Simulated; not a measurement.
# Phonon calculation, with input and output: BaZrO$_{3}$

BaZrO$_{3}$ (Pm-3m, 5 atoms in the cell), computed with DFT, PBEsol, PAW with the program's default frozen-core files, scalar-relativistic; harmonic phonons by finite displacements, no spin polarisation.

The structure derives from an entry of the Crystallography Open Database. It belongs to a series of runs on one base structure; here: zone-centre phonons by PAW under 4 GPa.

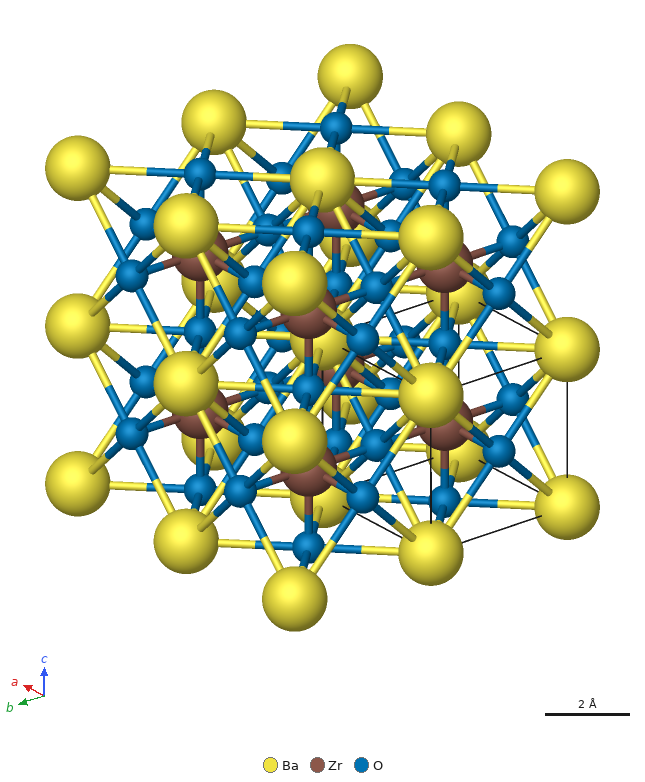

The structure as given in the input (ball-and-stick view of the cell of the calculation, repeated 2 × 2 × 2, seen at an oblique angle).

Input file:
```yaml
crystal:
  lattice:
    - [4.14855235861, 0.0, 0.0]
    - [0.0, 4.14855235861, 0.0]
    - [0.0, 0.0, 4.14855235861]
  atoms:
    - { symbol: Ba, position: [0.0, 0.0, 0.0] }
    - { symbol: Zr, position: [0.5, 0.5, 0.5] }
    - { symbol: O, position: [0.0, 0.5, 0.5] }
    - { symbol: O, position: [0.5, 0.0, 0.5] }
    - { symbol: O, position: [0.5, 0.5, 0.0] }
kpoints:
  mp_grid: { grid: [4, 4, 4] }
scf:
  occupations: { method: fixed }
hamiltonian:
  xc: pbesol
  pseudopotentials: { kind: paw }
phonons:
  supercell: [1, 1, 1]
```

Run as:
```bash
dft run input.yaml --threads 1 --pin off --max-ram 3072MiB --backend cpu --events-out ev --progress --plain --runs-dir out
```

Output:
```
Engine: dft, x86_64-unknown-linux-gnu
Pseudopotentials: kind: paw
Pseudopotential: Ba, paw, valence charge 10, recommended cutoff 420 eV (normal), Ba.paw
Pseudopotential: Zr, paw, valence charge 12, recommended cutoff 420 eV (normal), Zr.paw
Pseudopotential: O, paw, valence charge 6, recommended cutoff 420 eV (normal), O.paw
Functional definition: PBEsol
  exchange = pbesol_x
  correlation = pbesol_c
Crystal: 5 atoms, lattice volume = 71.399 Å³
Basis set: ecut = 420 eV, 1365 PW (Γ), exchange–correlation on 60×60×60 points (8 copies of the dense FFT grid, shifted against one another)
Bands: 25, of which v1, the nominal top of the filled ones, is band 20 counted from 1 (19 counted from 0)
Symmetry: 48 space group operations
k-points: 10 of 64
Non-local potential: Ba, projectors of the file, l = 0: 3, l = 1: 2, l = 2: 2, l = 3: 2
Non-local potential: Zr, projectors of the file, l = 0: 3, l = 1: 2, l = 2: 2, l = 3: 2
Non-local potential: O, projectors of the file, l = 0: 2, l = 1: 2, l = 2: 1
PAW form: soft (Blöchl's): semilocal exchange-correlation on the pseudo side does not see the compensation charge
PAW frozen core: Ba, regenerated for the run's functional, and the local potential with it (the file was generated under x = pbe(κ = 0.804, μ = 0.2195149727645171), c = pbe(β = 0.06672455060314922))
PAW frozen core: Zr, regenerated for the run's functional, and the local potential with it (the file was generated under x = pbe(κ = 0.804, μ = 0.2195149727645171), c = pbe(β = 0.06672455060314922))
PAW frozen core: O, regenerated for the run's functional, and the local potential with it (the file was generated under x = pbe(κ = 0.804, μ = 0.2195149727645171), c = pbe(β = 0.06672455060314922))
PAW one-centre angular grid: Ba, 194 points (default); XC on 64 Gauss nodes
PAW one-centre angular grid: Zr, 590 points (default); XC on 64 Gauss nodes
PAW one-centre angular grid: O, 110 points (default); XC on 64 Gauss nodes
Initial density: superposition of atomic densities (neutral atoms: chi_scale 0, normalization atom), corrected by the library's trained network
Initial wavefunctions: pseudopotential atomic-orbital guess
Functional: x = pbesol(κ = 0.804, μ = 0.12345679012345678), c = pbesol(β = 0.046)
SCF iter   1: F=—  HF=-11682.998556 eV  |F-HF|=—  |Δ(HF+E_count)|=         —  Δρ=1.58e-2  dr2=1.51e-1  ethr=1.77e-3  ⟨swp⟩=4.3  Hψ=1081  notcnv=0  defer=25
preconditioner: auto → Resta (q_TF=auto, 2.477 Å⁻¹)  ε∞=3.8  [insulator: Δε(μ)=2.985 eV  Ē_g=16.125 eV  n_scr=18 (ndim 8)  ℏωp=27.1 eV  f_vac=0.000  ε∞_Penn≈3.8]
SCF iter   2: F=—  HF=-11682.963456 eV  |F-HF|=—  |Δ(HF+E_count)|=   3.51e-2  Δρ=4.51e-3  dr2=9.47e-3  ethr=3.77e-4  ⟨swp⟩=2.1  Hψ=475  notcnv=0  defer=26
SCF iter   3: F=—  HF=-11682.961302 eV  |F-HF|=—  |Δ(HF+E_count)|=   2.15e-3  Δρ=1.15e-3  dr2=7.09e-4  ethr=2.37e-5  ⟨swp⟩=2.3  Hψ=416  notcnv=0  defer=28
SCF iter   4: F=—  HF=-11682.961301 eV  |F-HF|=—  |Δ(HF+E_count)|=   1.43e-6  Δρ=1.46e-4  dr2=9.53e-6  ethr=1.77e-6  ⟨swp⟩=2.1  Hψ=458  notcnv=0  defer=27
SCF iter   5: F=—  HF=-11682.961307 eV  |F-HF|=—  |Δ(HF+E_count)|=   6.48e-6  Δρ=2.76e-5  dr2=4.83e-7  ethr=2.38e-8  ⟨swp⟩=2.2  Hψ=430  notcnv=0  defer=12
SCF iter   6: F=—  HF=-11682.961306 eV  |F-HF|=—  |Δ(HF+E_count)|=   7.92e-7  Δρ=7.44e-6  dr2=3.65e-8  ethr=1.21e-9  ⟨swp⟩=2.4  Hψ=422  notcnv=0  defer=11
SCF iter   7: F=—  HF=-11682.961306 eV  |F-HF|=—  |Δ(HF+E_count)|=   4.86e-8  Δρ=1.15e-6  dr2=8.88e-10  ethr=9.14e-11  ⟨swp⟩=2.2  Hψ=404  notcnv=0  defer=11
SCF iter   8: F=-11682.961306 eV  HF=-11682.961306 eV  |F-HF|=5.46e-12  |Δ(HF+E_count)|=  7.59e-10  Δρ=1.37e-7  dr2=7.90e-12  ethr=1.00e-12  ⟨swp⟩=11.4  Hψ=1537  notcnv=0
SCF 1 converged in 8 iterations: F = -11682.961306 eV  dr2 = 7.90e-12
  greatest PAW one-centre occupation: 0.996 electrons in one spin orbital (limit 2), on the Zr atom at site 1 (counted from 0), in its partial waves of l = 0
Symmetry: 6 space group operations
k-points: 13 of 64 (time reversal used)
Initial density: handed on by an earlier stage of this run
Initial wavefunctions: those handed on with the density
iter 1 solved again at ethr=2.17e-8 eV; its pass at ethr=3.10e-3 eV (dr2=8.70e-6 eV) is discarded
SCF iter   1: F=—  HF=-11682.961310 eV  |F-HF|=—  |Δ(HF+E_count)|=         —  Δρ=1.05e-4  dr2=2.08e-5  ethr=2.17e-8  ⟨swp⟩=3.0  Hψ=1503  notcnv=0  defer=30
eigensolver tolerance schedule calibrated: the retry pair's looser diagonalisation under-reported the residual by θ = 0.58 (0.11/decade); ethr = c·dr2/N_el runs at the constant in force after the calibration composes with the one it found (an armed cap, an earlier calibration), c = 7.8e-2
preconditioner: auto → Resta (q_TF=auto, 2.477 Å⁻¹)  ε∞=3.8  [insulator: Δε(μ)=3.216 eV  Ē_g=16.202 eV  n_scr=18 (ndim 8)  ℏωp=27.1 eV  f_vac=0.000  ε∞_Penn≈3.8]
SCF iter   2: F=—  HF=-11682.961297 eV  |F-HF|=—  |Δ(HF+E_count)|=   1.28e-5  Δρ=5.52e-5  dr2=5.50e-6  ethr=2.17e-8  ⟨swp⟩=2.0  Hψ=465  notcnv=0  defer=14
SCF iter   3: F=—  HF=-11682.961292 eV  |F-HF|=—  |Δ(HF+E_count)|=   5.63e-6  Δρ=9.94e-6  dr2=7.45e-8  ethr=1.08e-8  ⟨swp⟩=2.0  Hψ=466  notcnv=0  defer=13
SCF iter   4: F=—  HF=-11682.961295 eV  |F-HF|=—  |Δ(HF+E_count)|=   3.11e-6  Δρ=4.30e-6  dr2=9.90e-9  ethr=1.46e-10  ⟨swp⟩=2.1  Hψ=479  notcnv=0  defer=13
SCF iter   5: F=—  HF=-11682.961295 eV  |F-HF|=—  |Δ(HF+E_count)|=  5.22e-10  Δρ=2.83e-6  dr2=4.41e-9  ethr=1.94e-11  ⟨swp⟩=2.0  Hψ=527  notcnv=0  defer=13
SCF iter   6: F=—  HF=-11682.961295 eV  |F-HF|=—  |Δ(HF+E_count)|=  6.40e-10  Δρ=9.36e-7  dr2=4.73e-10  ethr=8.64e-12  ⟨swp⟩=2.0  Hψ=429  notcnv=0  defer=13
SCF iter   7: F=—  HF=-11682.961295 eV  |F-HF|=—  |Δ(HF+E_count)|=  3.27e-11  Δρ=1.79e-7  dr2=1.69e-11  ethr=1.00e-12  ⟨swp⟩=2.0  Hψ=503  notcnv=0  defer=13
SCF iter   8: F=-11682.961295 eV  HF=-11682.961295 eV  |F-HF|=5.46e-12  |Δ(HF+E_count)|=  3.64e-12  Δρ=1.70e-8  dr2=1.35e-13  ethr=1.00e-12  ⟨swp⟩=5.7  Hψ=1480  notcnv=0
SCF 2 converged in 8 iterations: F = -11682.961295 eV  dr2 = 1.35e-13
iter 1 solved again at ethr=7.91e-8 eV; its pass at ethr=3.10e-3 eV (dr2=3.17e-5 eV) is discarded
SCF iter   1: F=—  HF=-11682.961295 eV  |F-HF|=—  |Δ(HF+E_count)|=         —  Δρ=2.28e-4  dr2=3.41e-5  ethr=7.91e-8  ⟨swp⟩=3.0  Hψ=1581  notcnv=0  defer=29
preconditioner: auto → Resta (q_TF=auto, 2.477 Å⁻¹)  ε∞=3.8  [insulator: Δε(μ)=3.217 eV  Ē_g=16.202 eV  n_scr=18 (ndim 8)  ℏωp=27.1 eV  f_vac=0.000  ε∞_Penn≈3.8]
SCF iter   2: F=—  HF=-11682.961280 eV  |F-HF|=—  |Δ(HF+E_count)|=   1.49e-5  Δρ=1.01e-4  dr2=6.06e-6  ethr=7.91e-8  ⟨swp⟩=2.5  Hψ=537  notcnv=0  defer=14
SCF iter   3: F=—  HF=-11682.961280 eV  |F-HF|=—  |Δ(HF+E_count)|=   3.69e-7  Δρ=1.27e-5  dr2=4.89e-8  ethr=1.52e-8  ⟨swp⟩=2.2  Hψ=515  notcnv=0  defer=13
SCF iter   4: F=—  HF=-11682.961278 eV  |F-HF|=—  |Δ(HF+E_count)|=   1.76e-6  Δρ=3.92e-6  dr2=8.32e-9  ethr=1.22e-10  ⟨swp⟩=2.0  Hψ=570  notcnv=0  defer=13
SCF iter   5: F=—  HF=-11682.961278 eV  |F-HF|=—  |Δ(HF+E_count)|=   1.36e-9  Δρ=1.59e-6  dr2=1.30e-9  ethr=2.08e-11  ⟨swp⟩=2.0  Hψ=507  notcnv=0  defer=13
SCF iter   6: F=—  HF=-11682.961278 eV  |F-HF|=—  |Δ(HF+E_count)|=  1.36e-10  Δρ=4.39e-7  dr2=1.03e-10  ethr=3.25e-12  ⟨swp⟩=2.1  Hψ=427  notcnv=0  defer=13
SCF iter   7: F=-11682.961278 eV  HF=-11682.961278 eV  |F-HF|=0.00e0  |Δ(HF+E_count)|=  7.28e-12  Δρ=7.35e-8  dr2=3.02e-12  ethr=1.00e-12  ⟨swp⟩=5.0  Hψ=1683  notcnv=0
SCF 3 converged in 7 iterations: F = -11682.961278 eV  dr2 = 3.02e-12
Symmetry: 2 space group operations
k-points: 24 of 64 (time reversal used)
iter 1 solved again at ethr=1.44e-8 eV; its pass at ethr=3.10e-3 eV (dr2=5.77e-6 eV) is discarded
SCF iter   1: F=—  HF=-11682.961292 eV  |F-HF|=—  |Δ(HF+E_count)|=         —  Δρ=1.50e-4  dr2=6.52e-6  ethr=1.44e-8  ⟨swp⟩=3.0  Hψ=2594  notcnv=0  defer=26
SCF iter   2: F=—  HF=-11682.961288 eV  |F-HF|=—  |Δ(HF+E_count)|=   4.33e-6  Δρ=8.00e-5  dr2=2.12e-6  ethr=1.44e-8  ⟨swp⟩=2.4  Hψ=884  notcnv=0  defer=25
SCF iter   3: F=—  HF=-11682.961287 eV  |F-HF|=—  |Δ(HF+E_count)|=   9.97e-7  Δρ=7.03e-6  dr2=2.71e-8  ethr=5.29e-9  ⟨swp⟩=2.2  Hψ=902  notcnv=0  defer=24
SCF iter   4: F=—  HF=-11682.961287 eV  |F-HF|=—  |Δ(HF+E_count)|=   4.69e-9  Δρ=4.43e-6  dr2=1.02e-8  ethr=6.78e-11  ⟨swp⟩=2.0  Hψ=968  notcnv=0  defer=24
SCF iter   5: F=—  HF=-11682.961287 eV  |F-HF|=—  |Δ(HF+E_count)|=   1.35e-9  Δρ=1.55e-6  dr2=1.28e-9  ethr=2.54e-11  ⟨swp⟩=2.0  Hψ=939  notcnv=0  defer=24
SCF iter   6: F=—  HF=-11682.961287 eV  |F-HF|=—  |Δ(HF+E_count)|=  6.18e-11  Δρ=3.92e-7  dr2=8.41e-11  ethr=3.20e-12  ⟨swp⟩=2.0  Hψ=855  notcnv=0  defer=24
SCF iter   7: F=—  HF=-11682.961287 eV  |F-HF|=—  |Δ(HF+E_count)|=  2.55e-11  Δρ=1.21e-7  dr2=8.64e-12  ethr=1.00e-12  ⟨swp⟩=1.2  Hψ=580  notcnv=0  defer=24
SCF iter   8: F=-11682.961287 eV  HF=-11682.961287 eV  |F-HF|=1.82e-12  |Δ(HF+E_count)|=  1.82e-12  Δρ=2.78e-8  dr2=3.42e-13  ethr=1.00e-12  ⟨swp⟩=5.7  Hψ=2749  notcnv=0
SCF 4 converged in 8 iterations: F = -11682.961287 eV  dr2 = 3.42e-13
SCF converged after 8 iterations
Free energy (F): -11682.961306 eV
Harris-Foulkes:  -11682.961306 eV  (|F-HF|=5.46e-12)
Internal energy: -11682.961306 eV  (E = F + TS)
E sigma→0 (E₀):  -11682.961306 eV
Fermi energy:    10.086487 eV
--- Per-component energies (eV) ---
  E_band       = -77.909716
  E_kinetic    = 1034.641266
  E_local      = -1902.705340  (includes V_loc(G=0)·N_el)
  E_nonlocal   = 279.994695
  E_hartree    = 673.588887
  E_xc         = -551.194735
  E_vxc        = -613.388567  (∫ρ·V_xc dr)
  E_paw        = -8496.156316  (= ΣΔE_a)
  E_vpaw       = -223.636959  (= ΣTr[D̂ρ^β])
  E_aug_tail   = 0.007482  (compensation charges beyond the density's cutoff)
  E_ewald      = -2721.560264
  E_core_change = 0.423017  (= ΣΔE_core)
  E_smearing   = -0.000000  (= −TS)
  E_closure    = -0.000000  (closes the sum)
  Σ components = -11682.961306   (vs F -11682.961306, Δ=0.00e0)
--- Forces (eV/Å), atoms counted from 1 ---
  atom   1  Ba    -0.00000000    -0.00000000    -0.00000000
  atom   2  Zr     0.00000000    -0.00000000     0.00000000
  atom   3  O      0.00000000    -0.00000000    -0.00000000
  atom   4  O     -0.00000000    -0.00000000     0.00000000
  atom   5  O      0.00000000    -0.00000000     0.00000000
  max |Σ_I F_I| component: 2.34e-29 eV/Å
--- Band table (eV; the first three rows and the last of 10) ---
  k-point 0: bands = ["-36.5710", "-14.9223", "-14.8279", "-14.8279", "-14.8279", "-6.2188", "-5.9582", "-5.9582", "-0.0731", "-0.0731", "-0.0731", "8.6994", "8.6994", "8.6994", "9.0238", "9.0238", "9.0238", "9.9341", "9.9341", "9.9341", "13.3030", "13.3030", "13.3030", "14.7649", "14.7649"]
  k-point 1: bands = ["-36.5691", "-15.1280", "-14.8236", "-14.8236", "-14.7318", "-6.2989", "-5.9456", "-5.4673", "-0.0337", "-0.0337", "0.0471", "7.6567", "8.4585", "8.4585", "8.5777", "8.5777", "8.6458", "8.8011", "9.7909", "9.7909", "13.4842", "14.5712", "14.5712", "15.6603", "15.7066"]
  k-point 2: bands = ["-36.5672", "-15.2780", "-14.8192", "-14.8192", "-14.6823", "-6.4381", "-5.9329", "-4.8560", "0.0063", "0.0063", "0.1653", "6.3699", "8.1517", "8.1517", "8.2645", "8.2955", "8.2955", "8.3276", "9.7143", "9.7143", "13.6987", "15.9758", "15.9758", "16.6499", "16.9351"]
  k-point 9: bands = ["-36.5597", "-15.0998", "-15.0998", "-15.0998", "-14.7654", "-4.8820", "-4.8820", "-4.8820", "-0.6507", "-0.6507", "-0.6507", "6.2684", "6.2684", "6.5613", "7.5619", "7.5619", "7.5619", "10.0865", "10.0865", "10.0865", "16.2031", "16.2031", "16.2031", "17.3360", "17.3360"]
--- Phonons: 3 displaced members + reference (amplitude 0.0025 Å, Σ member SCF iterations 23) ---
  symmetry images taken by strict's conditions (phonons.symmetry_images: auto; settled by no image being taken that strict refuses)
  ASR residual: 1.303e-4 → 0.000e0 eV/Å²; symmetrization residual: 1.110e-4 eV/Å²
  largest component of a force at the reference: 2.4e-29 eV/Å
  ASR residual per site (eV/Å²): 7.45e-5 3.79e-5 1.30e-4 1.30e-4 1.30e-4
  Γ frequencies (cm⁻¹): 0.00 0.00 0.00 90.94 90.94 90.94 155.35 155.35 155.35 177.94 177.94 177.94 532.23 532.23 532.23
  density of states and harmonic sums: on the 15×15×15 q-mesh, interpolated from the force constants of a 1×1×1 supercell (no non-analytic term)
  largest difference from the sums on the solved wave vectors: F 4.33e-1 eV, S 6.92e-4 and C_V 2.58e-4 eV/K
  zero-point energy: 0.201268 eV/cell   skipped modes (ω ≤ 0): 3   left out of the sums: 5.93e-5 of the cell's modes: C_V's classical limit lies that fraction below 3 k_B per atom; for a crystal, a wire or a layer, F and S can be off by more, and a phonons.interpolated_qmesh denser along its periods is the remedy for the sampling
```

Summary:

| quantity | value |
| --- | --- |
| outcome | converged |
| space group (tolerance 0.01 Å) | Pm-3m (221) |
| electrons treated | 40 |
| free energy | −11682.9613 eV |
| Fermi energy | 10.086 eV |
| gap on the k-point mesh | 3.22 eV |
| largest force (length of the vector) | under 0.001 eV/Å |
| hardware | 1 thread of Intel Xeon (Granite Rapids), 64 GiB of memory available, shared host |
| wall time | 5.7 s |
| peak memory | 0.41 GiB |
